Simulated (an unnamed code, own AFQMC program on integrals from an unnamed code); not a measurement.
**Ga2GeH (quartet): AFQMC on the coupled-cluster ladder at scale of all distances = 1.000, cc-pVDZ**

Aim: compute Ga2GeH (quartet) with auxiliary-field quantum Monte Carlo on the same integrals as coupled cluster, and set the energies side by side.

Method: cc-pVDZ, frozen cores; program: unnamed code, Gaussian basis, and an in-house AFQMC program on its integrals; all values are calculated.

To be run: PBE (unrestricted); r2SCAN (unrestricted); PBE0 (unrestricted); B3LYP (unrestricted); wB97M-V (unrestricted); B2PLYP (unrestricted); CCSD(T) on UHF; CCSDT(Q) on UHF; Phaseless AFQMC, CISD trial on UHF; Phaseless AFQMC, single-determinant trial on UHF; Free-projection AFQMC, CISD trial on UHF.

2 further runs of the same task are left out: 2 that didn't finish. Runs told in other sessions of the task aren't counted.

## 1. The system

The geometry derives from a PBE0/def2-TZVP stationary point (not a proven minimum). All distances are scaled together. No spin-orbit coupling is included. The filled d shell of Ga, Ge may be among the frozen orbitals whatever the setting's name suggests.

4 atoms, charge 0, spin multiplicity 4.

Atoms are counted from 1 here; the program's logs count them from 0.

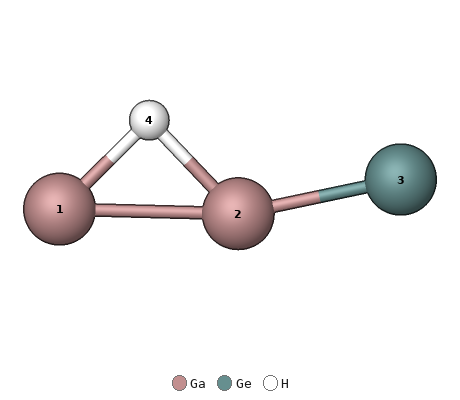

The geometry (gallium pink, germanium teal, hydrogen white); atoms are numbered from 1 in the order of the file.

## 2. PBE (unrestricted)

The input, in.yaml:

```yaml
crystal:
  periodic: [false, false, false]
  atoms:
    - {symbol: Ga, position_ang: [0.000005, -0.234232, 2.267188]}
    - {symbol: Ga, position_ang: [0.000002, -0.517286, -0.343278]}
    - {symbol: Ge, position_ang: [0.000005, -0.211670, -2.766518]}
    - {symbol: H, position_ang: [-0.000013, 0.963189, 0.842608]}
basis:
  gaussian: {orbitals: cc-pVDZ}
magnetization: {spin_polarized: true, initial_magnetization: 3}
hamiltonian: {xc: {name: PBE}}
output: {orbitals: {seedname: orbitals}}
```

Command:

```console
dft run in.yaml --threads 1 --pin off --events-out ev --progress --plain --max-ram 1382MiB
```

Output:

```text
Functional definition: PBE
  name "PBE"
  cite "Perdew, Burke & Ernzerhof, Phys. Rev. Lett. 77, 3865 (1996) doi:10.1103/PhysRevLett.77.3865"
  parent pbe
  parameter kappa = 0.804
  parameter beta = 0.06672455060314922
  exchange = pbe_x(kappa = kappa, mu = beta*pi^2/3)
  correlation = pbe_c(beta = beta)
1013 factors; integrals over basis functions are off by at most 1.0e-3 eV
mean field evaluation 1: about -161260.8853 eV, gradient 1.1e1 eV
mean field evaluation 2: about -161258.8350 eV, gradient 1.6e1 eV
mean field evaluation 4: about -161261.7850 eV, gradient 3.3e0 eV
mean field evaluation 8: about -161261.9113 eV, gradient 8.0e-2 eV
mean field evaluation 16: about -161261.9114 eV, gradient 3.8e-5 eV
mean field evaluation 32: about -161260.7386 eV, gradient 1.8e0 eV
mean field -161261.91136777 eV, -5926.2659355159 hartree, gradient 3.8e-5 eV, S^2 3.753297; 6 other end points of the search recorded, 0 dependent functions left out
reference -161261.91140478 eV, -5926.2659368761 hartree; 49, 46 occupied and 37, 40 virtual orbitals, 1013 factors
Total energy: -161261.91140478 eV, -5926.2659368761 hartree
```

Run time: 9.5 s. Hardware: 1 thread of Intel Xeon 6975P-C (Granite Rapids), shared host.

From the report: ⟨S²⟩ of the determinant 3.753 (pure quartet: 3.75).

## 3. r2SCAN (unrestricted)

in.yaml, as its differences from that of step 2:

```diff
@@ -10,3 +10,2 @@
 magnetization: {spin_polarized: true, initial_magnetization: 3}
-hamiltonian: {xc: {name: PBE}}
-output: {orbitals: {seedname: orbitals}}
+hamiltonian: {xc: {name: r2SCAN}}
```

Launched as before.

Output:

```text
Functional definition: r2SCAN
  name "r2SCAN"
  cite "Furness, Kaplan, Ning, Perdew & Sun, J. Phys. Chem. Lett. 11, 8208 (2020) doi:10.1021/acs.jpclett.0c02405"
  cite "Furness, Kaplan, Ning, Perdew & Sun, J. Phys. Chem. Lett. 11, 9248 (2020) doi:10.1021/acs.jpclett.0c03077"
  parent r2scan
  parameter k0 = 0.174
  parameter k1 = 0.065
  parameter a1 = 4.9479
  exchange = r2scan_x(k0 = k0, k1 = k1, a1 = a1)
  correlation = r2scan_c
1013 factors; integrals over basis functions are off by at most 1.0e-3 eV
mean field evaluation 1: about -161284.2459 eV, gradient 9.5e0 eV
mean field evaluation 2: about -161283.4927 eV, gradient 1.2e1 eV
mean field evaluation 4: about -161284.9774 eV, gradient 2.2e0 eV
mean field evaluation 8: about -161285.0333 eV, gradient 7.6e-2 eV
mean field evaluation 16: about -161285.0334 eV, gradient 6.1e-5 eV
mean field evaluation 32: about -161284.0662 eV, gradient 1.0e-1 eV
mean field -161285.03335282 eV, -5927.1156527941 hartree, gradient 6.1e-5 eV, S^2 3.761083; 5 other end points of the search recorded, 0 dependent functions left out
reference -161285.03336716 eV, -5927.1156533209 hartree; 49, 46 occupied and 37, 40 virtual orbitals, 1013 factors
Total energy: -161285.03336716 eV, -5927.1156533209 hartree
```

It took 15 s on 1 thread of Intel Xeon 6975P-C (Granite Rapids), shared host.

From the report: ⟨S²⟩ of the determinant 3.761 (pure quartet: 3.75).

## 4. PBE0 (unrestricted)

in.yaml, as its differences from that of step 3:

```diff
@@ -10,2 +10,3 @@
 magnetization: {spin_polarized: true, initial_magnetization: 3}
-hamiltonian: {xc: {name: r2SCAN}}
+hamiltonian: {xc: {name: PBE0}}
+output: {orbitals: {seedname: orbitals}}
```

Launched as before.

Output:

```text
Functional definition: PBE0
  name "PBE0"
  cite "Adamo & Barone, J. Chem. Phys. 110, 6158 (1999) doi:10.1063/1.478522"
  cite "Perdew, Burke & Ernzerhof, Phys. Rev. Lett. 77, 3865 (1996) doi:10.1103/PhysRevLett.77.3865"
  parent pbe
  parameter a = 0.25
  parameter kappa = 0.804
  parameter beta = 0.06672455060314922
  exchange = (1 - a)*pbe_x(kappa = kappa, mu = beta*pi^2/3) + a*exact_x
  correlation = pbe_c(beta = beta)
1013 factors; integrals over basis functions are off by at most 1.0e-3 eV
mean field evaluation 1: about -161264.6208 eV, gradient 7.7e0 eV
mean field evaluation 2: about -161264.6652 eV, gradient 7.0e0 eV
mean field evaluation 4: about -161265.2195 eV, gradient 9.0e-1 eV
mean field evaluation 8: about -161265.2372 eV, gradient 3.6e-2 eV
mean field evaluation 16: about -161265.2372 eV, gradient 1.6e-4 eV
mean field -161265.23721065 eV, -5926.3881579878 hartree, gradient 5.3e-5 eV, S^2 3.759151; 2 other end points of the search recorded, 0 dependent functions left out
reference -161265.23723830 eV, -5926.3881590036 hartree; 49, 46 occupied and 37, 40 virtual orbitals, 1013 factors
Total energy: -161265.23723830 eV, -5926.3881590036 hartree
```

It took 7 s on 1 thread of Intel Xeon 6975P-C (Granite Rapids), shared host; peak memory 0.34 GiB.

From the report: ⟨S²⟩ of the determinant 3.759 (pure quartet: 3.75).

## 5. B3LYP (unrestricted)

in.yaml, as its differences from that of step 4:

```diff
@@ -10,3 +10,2 @@
 magnetization: {spin_polarized: true, initial_magnetization: 3}
-hamiltonian: {xc: {name: PBE0}}
-output: {orbitals: {seedname: orbitals}}
+hamiltonian: {xc: {name: B3LYP}}
```

Same command.

Output:

```text
Functional definition: B3LYP
  name "B3LYP"
  cite "Stephens, Devlin, Chabalowski & Frisch, J. Phys. Chem. 98, 11623 (1994) doi:10.1021/j100096a001"
  cite "Becke, Phys. Rev. A 38, 3098 (1988) doi:10.1103/PhysRevA.38.3098"
  cite "Lee, Yang & Parr, Phys. Rev. B 37, 785 (1988) doi:10.1103/PhysRevB.37.785"
  cite "Vosko, Wilk & Nusair, Can. J. Phys. 58, 1200 (1980) doi:10.1139/p80-159"
  parameter a0 = 0.2
  parameter ax = 0.72
  parameter ac = 0.81
  exchange = (1 - a0 - ax)*slater_x + ax*b88_x + a0*exact_x
  correlation = (1 - ac)*vwn_rpa_c + ac*lyp_c
1013 factors; integrals over basis functions are off by at most 1.0e-3 eV
mean field evaluation 1: about -161289.4976 eV, gradient 8.6e0 eV
mean field evaluation 2: about -161289.2724 eV, gradient 9.0e0 eV
mean field evaluation 4: about -161290.1872 eV, gradient 1.2e0 eV
mean field evaluation 8: about -161290.2107 eV, gradient 3.8e-2 eV
mean field evaluation 16: about -161290.2107 eV, gradient 1.0e-4 eV
mean field -161290.21072404 eV, -5927.3059176769 hartree, gradient 3.2e-5 eV, S^2 3.755468; 3 other end points of the search recorded, 0 dependent functions left out
reference -161290.21094680 eV, -5927.3059258634 hartree; 49, 46 occupied and 37, 40 virtual orbitals, 1013 factors
Total energy: -161290.21094680 eV, -5927.3059258634 hartree
```

Run time: 10 s. Hardware: 1 thread of Intel Xeon 6975P-C (Granite Rapids), shared host; peak memory 0.34 GiB.

From the report: ⟨S²⟩ of the determinant 3.755 (pure quartet: 3.75).

## 6. wB97M-V (unrestricted)

in.yaml, as its differences from that of step 5:

```diff
@@ -10,2 +10,3 @@
 magnetization: {spin_polarized: true, initial_magnetization: 3}
-hamiltonian: {xc: {name: B3LYP}}
+hamiltonian: {xc: {name: wB97M-V}}
+output: {orbitals: {seedname: orbitals}}
```

Launched as before.

Output:

```text
Functional definition: wB97M-V
  name "wB97M-V"
  cite "Mardirossian & Head-Gordon, J. Chem. Phys. 144, 214110 (2016) doi:10.1063/1.4952647"
  cite "Becke, J. Chem. Phys. 107, 8554 (1997) doi:10.1063/1.475007"
  cite "Vydrov & Van Voorhis, J. Chem. Phys. 133, 244103 (2010) doi:10.1063/1.3521275"
  # Of w^i u^j: cxij and so on, Table III.
  parameter omega = 0.3/bohr
  parameter cx = 0.15
  parameter cx01 = 1.007
  parameter cx10 = 0.259
  parameter css00 = 0.443
  parameter css04 = -1.437
  parameter css10 = -4.535
  parameter css20 = -3.390
  parameter css43 = 4.278
  parameter cos00 = 1.000
  parameter cos10 = 1.358
  parameter cos20 = 2.924
  parameter cos21 = -8.812
  parameter cos60 = -1.390
  parameter cos61 = 9.142
  parameter b = 6.0
  parameter c = 0.01
  gx(w, u) = 1 - cx + cx01*u + cx10*w
  gss(w, u) = css00 + css04*u^4 + css10*w + css20*w^2 + css43*w^4*u^3
  gos(w, u) = cos00 + cos10*w + (cos20 + cos21*u)*w^2 + (cos60 + cos61*u)*w^6
  exchange = spin_sum(e_x_unif_sr(omega)*gx(b97_w, b97_u_x)) + cx*exact_x_sr(omega) + exact_x_lr(omega)
  correlation = spin_sum(e_c_pw_mod_same_spin*gss(b97_w, b97_u_same))
      + integral(e_c_pw_mod_opposite_spin*gos(b97_w_opposite, b97_u_opposite)) + vv10(b, c)
1013 factors; integrals over basis functions are off by at most 1.0e-3 eV
260 factors; integrals over basis functions are off by at most 8.7e-6 eV
mean field evaluation 1: about -161276.5198 eV, gradient 6.9e0 eV
mean field evaluation 2: about -161277.0239 eV, gradient 3.0e0 eV
mean field evaluation 4: about -161277.1384 eV, gradient 3.8e-1 eV
mean field evaluation 8: about -161277.1466 eV, gradient 8.0e-2 eV
mean field evaluation 16: about -161277.1473 eV, gradient 2.6e-3 eV
mean field -161277.14726112 eV, -5926.8258442693 hartree, gradient 6.8e-5 eV, S^2 3.766822; 2 other end points of the search recorded, 0 dependent functions left out
reference -161277.14729905 eV, -5926.8258456635 hartree; 49, 46 occupied and 37, 40 virtual orbitals, 1013 factors
Total energy: -161277.14729905 eV, -5926.8258456635 hartree
```

Run time: 23 s. Hardware: 1 thread of Intel Xeon 6975P-C (Granite Rapids), shared host; peak memory 0.55 GiB.

From the report: ⟨S²⟩ of the determinant 3.767 (pure quartet: 3.75).

## 7. B2PLYP (unrestricted)

in.yaml, as its differences from that of step 6:

```diff
@@ -10,3 +10,3 @@
 magnetization: {spin_polarized: true, initial_magnetization: 3}
-hamiltonian: {xc: {name: wB97M-V}}
-output: {orbitals: {seedname: orbitals}}
+hamiltonian: {xc: {name: B2PLYP}}
+correlation: {electrons: outside_noble_gas}
```

Same command.

Output:

```text
Functional definition: B2PLYP
  name "B2PLYP"
  cite "Grimme, J. Chem. Phys. 124, 034108 (2006) doi:10.1063/1.2148954"
  cite "Becke, Phys. Rev. A 38, 3098 (1988) doi:10.1103/PhysRevA.38.3098"
  cite "Lee, Yang & Parr, Phys. Rev. B 37, 785 (1988) doi:10.1103/PhysRevB.37.785"
  parameter a = 0.53
  parameter c = 0.27
  exchange = (1 - a)*b88_x + a*exact_x
  correlation = (1 - c)*lyp_c + c*(mp2_os + mp2_ss)
1013 factors; integrals over basis functions are off by at most 1.0e-3 eV
mean field evaluation 1: about -161249.8558 eV, gradient 6.2e0 eV
mean field evaluation 2: about -161249.8588 eV, gradient 6.2e0 eV
mean field evaluation 4: about -161250.3815 eV, gradient 1.1e0 eV
mean field evaluation 8: about -161250.4043 eV, gradient 8.1e-2 eV
mean field evaluation 16: about -161250.4047 eV, gradient 5.6e-4 eV
mean field -161250.40472162 eV, -5925.8430740696 hartree, gradient 3.8e-6 eV, S^2 3.769031; 2 other end points of the search recorded, 0 dependent functions left out
42 core orbitals not correlated: weight in the atoms' cores, before any rotation towards them, 0.998 or more for the frozen orbitals, at most 0.002 for the correlated occupied ones
reference -161250.40486228 eV, -5925.8430792387 hartree; 7, 4 occupied and 37, 40 virtual orbitals, 1013 factors
second order -5.66778144 eV of doubles, -0.00000000 eV of singles
Total energy: -161251.93516327 eV, -5925.8993167628 hartree
```

It took 8.5 s on 1 thread of Intel Xeon 6975P-C (Granite Rapids), shared host; peak memory 0.36 GiB.

From the report: ⟨S²⟩ of the determinant 3.769 (pure quartet: 3.75).

## 8. CCSD(T) on UHF

in.yaml, as its differences from that of step 7:

```diff
@@ -10,3 +10,2 @@
 magnetization: {spin_polarized: true, initial_magnetization: 3}
-hamiltonian: {xc: {name: B2PLYP}}
-correlation: {electrons: outside_noble_gas}
+correlation: {method: ccsd_t, electrons: outside_noble_gas, hamiltonian_folder: ham}
```

The command is unchanged.

Output:

```text
Functional definition: HF
  name "HF"
  cite "Fock, Z. Phys. 61, 126 (1930) doi:10.1007/BF01340294"
  parent pbe
  exchange = exact_x
  correlation = 0
1013 factors; integrals over basis functions are off by at most 1.0e-3 eV
mean field evaluation 1: about -161153.0859 eV, gradient 6.4e0 eV
mean field evaluation 2: about -161153.0912 eV, gradient 6.5e0 eV
mean field evaluation 4: about -161153.9435 eV, gradient 1.3e0 eV
mean field evaluation 8: about -161154.0081 eV, gradient 1.2e-1 eV
mean field evaluation 16: about -161153.7880 eV, gradient 2.6e0 eV
mean field evaluation 32: about -161153.9962 eV, gradient 6.2e-1 eV
mean field evaluation 64: about -161153.9793 eV, gradient 9.1e-1 eV
mean field evaluation 96: about -161151.8367 eV, gradient 7.3e-1 eV
mean field evaluation 128: about -161152.6900 eV, gradient 4.9e-1 eV
mean field evaluation 160: about -161152.7160 eV, gradient 1.5e-1 eV
mean field evaluation 192: about -161151.9177 eV, gradient 1.1e-2 eV
mean field evaluation 224: about -161151.6138 eV, gradient 2.7e-3 eV
mean field -161154.01016064 eV, -5922.3006392921 hartree, gradient 1.6e-6 eV, S^2 3.819350; 12 other end points of the search recorded, 0 dependent functions left out
determinant -161154.01016064 eV, -5922.3006392921 hartree, with singles and doubles -161159.37725148 eV, -5922.4978762425 hartree
determinant -161153.08206205 eV, -5922.2665322979 hartree, with singles and doubles -161158.31793588 eV, -5922.4589471124 hartree
determinant -161151.91765970 eV, -5922.2237413010 hartree, with singles and doubles -161157.07474340 eV, -5922.4132606312 hartree
determinant -161151.85820275 eV, -5922.2215562984 hartree, with singles and doubles -161157.49948563 eV, -5922.4288696203 hartree
42 core orbitals not correlated: weight in the atoms' cores, before any rotation towards them, 0.999 or more for the frozen orbitals, at most 0.001 for the correlated occupied ones
reference -161154.01016064 eV, -5922.3006392921 hartree; 7, 4 occupied and 37, 40 virtual orbitals, 1013 factors
second order -4.20466527 eV of doubles, -0.00000000 eV of singles
cycle   1  -5.36735225 eV  change   -2.6e-4 eV  update   3.8e-3
cycle   2  -5.36816284 eV  change   -8.1e-4 eV  update   3.0e-3
cycle   3  -5.36843462 eV  change   -2.7e-4 eV  update   1.8e-3
cycle   4  -5.36862538 eV  change   -1.9e-4 eV  update   7.0e-4
cycle   5  -5.36938733 eV  change   -7.6e-4 eV  update   2.5e-4
cycle   6  -5.36981970 eV  change   -4.3e-4 eV  update   9.8e-5
cycle   7  -5.36983482 eV  change   -1.5e-5 eV  update   4.5e-5
cycle   8  -5.36979289 eV  change    4.2e-5 eV  update   2.6e-5
cycle   9  -5.36978475 eV  change    8.1e-6 eV  update   1.1e-5
perturbative correction -0.23853864 eV, -0.0087661334 hartree
Total energy: -161159.61848403 eV, -5922.5067413753 hartree
```

Wall time 59 s (1 thread of Intel Xeon 6975P-C (Granite Rapids), shared host); peak memory 0.35 GiB.

From the report: ⟨S²⟩ of the determinant 3.819 (pure quartet: 3.75); correlation -5.6083 eV; T1 0.038; largest double amplitude 0.07.

This run also writes the integrals to the folder ham.

## 9. CCSDT(Q) on UHF

in.yaml, as its differences from that of step 8:

```diff
@@ -10,2 +10,2 @@
 magnetization: {spin_polarized: true, initial_magnetization: 3}
-correlation: {method: ccsd_t, electrons: outside_noble_gas, hamiltonian_folder: ham}
+correlation: {method: ccsdt_q, electrons: outside_noble_gas}
```

Same command.

Output:

```text
Functional definition: HF
  name "HF"
  cite "Fock, Z. Phys. 61, 126 (1930) doi:10.1007/BF01340294"
  parent pbe
  exchange = exact_x
  correlation = 0
1724 factors; integrals over basis functions are off by at most 1.7e-7 eV
mean field evaluation 1: about -161153.0838 eV, gradient 6.5e0 eV
mean field evaluation 2: about -161153.0909 eV, gradient 6.5e0 eV
mean field evaluation 4: about -161153.9437 eV, gradient 1.3e0 eV
mean field evaluation 8: about -161154.0083 eV, gradient 1.2e-1 eV
mean field evaluation 16: about -161153.7859 eV, gradient 2.6e0 eV
mean field evaluation 32: about -161153.9945 eV, gradient 6.2e-1 eV
mean field evaluation 64: about -161153.0162 eV, gradient 6.4e-1 eV
mean field evaluation 96: about -161151.8583 eV, gradient 1.2e-2 eV
mean field evaluation 128: about -161152.7026 eV, gradient 1.0e-1 eV
mean field evaluation 160: about -161152.7085 eV, gradient 1.1e-1 eV
mean field -161154.01030487 eV, -5922.3006445924 hartree, gradient 2.9e-6 eV, S^2 3.819351; 9 other end points of the search recorded, 0 dependent functions left out
determinant -161154.01030487 eV, -5922.3006445924 hartree, with singles and doubles -161159.37740338 eV, -5922.4978818248 hartree
determinant -161153.08221145 eV, -5922.2665377884 hartree, with singles and doubles -161158.31809254 eV, -5922.4589528694 hartree
determinant -161151.85834990 eV, -5922.2215617061 hartree, with singles and doubles -161157.49961482 eV, -5922.4288743678 hartree
42 core orbitals not correlated: weight in the atoms' cores, before any rotation towards them, 0.999 or more for the frozen orbitals, at most 0.001 for the correlated occupied ones
reference -161154.01030487 eV, -5922.3006445924 hartree; 7, 4 occupied and 37, 40 virtual orbitals, 1724 factors
second order -4.20468469 eV of doubles, -0.00000000 eV of singles
cycle   1  -4.97122276 eV  change   -7.7e-1 eV  update   1.1e-1
cycle   2  -5.44984354 eV  change   -4.8e-1 eV  update   5.8e-2
cycle   3  -5.64085338 eV  change   -1.9e-1 eV  update   3.8e-2
cycle   4  -5.64681652 eV  change   -6.0e-3 eV  update   2.0e-2
cycle   5  -5.65827531 eV  change   -1.1e-2 eV  update   1.3e-2
cycle   6  -5.66701210 eV  change   -8.7e-3 eV  update   7.8e-3
cycle   7  -5.66593395 eV  change    1.1e-3 eV  update   5.1e-3
cycle   8  -5.66772963 eV  change   -1.8e-3 eV  update   2.7e-3
cycle   9  -5.67024254 eV  change   -2.5e-3 eV  update   1.6e-3
cycle  10  -5.66928036 eV  change    9.6e-4 eV  update   8.8e-4
cycle  11  -5.66896978 eV  change    3.1e-4 eV  update   5.0e-4
cycle  12  -5.66911765 eV  change   -1.5e-4 eV  update   2.5e-4
cycle  13  -5.66925076 eV  change   -1.3e-4 eV  update   1.2e-4
cycle  14  -5.66940240 eV  change   -1.5e-4 eV  update   6.5e-5
cycle  15  -5.66943578 eV  change   -3.3e-5 eV  update   4.2e-5
cycle  16  -5.66942986 eV  change    5.9e-6 eV  update   2.3e-5
cycle  17  -5.66941900 eV  change    1.1e-5 eV  update   1.3e-5
cycle  18  -5.66941427 eV  change    4.7e-6 eV  update   7.8e-6
cycle  19  -5.66941523 eV  change   -9.6e-7 eV  update   4.9e-6
cycle  20  -5.66942047 eV  change   -5.2e-6 eV  update   3.3e-6
cycle  21  -5.66942374 eV  change   -3.3e-6 eV  update   2.7e-6
cycle  22  -5.66942434 eV  change   -6.0e-7 eV  update   1.2e-6
perturbative correction -0.02050439 eV, -0.0007535224 hartree
Total energy: -161159.70023359 eV, -5922.5097456163 hartree
```

Run time: 2 min. Hardware: 1 thread of Intel Xeon 6975P-C (Granite Rapids), shared host; peak memory 0.66 GiB.

From the report: ⟨S²⟩ of the determinant 3.819 (pure quartet: 3.75); correlation -5.6899 eV; T1 0.044; largest double amplitude 0.10.

(Part 1 of 2 ends here.)
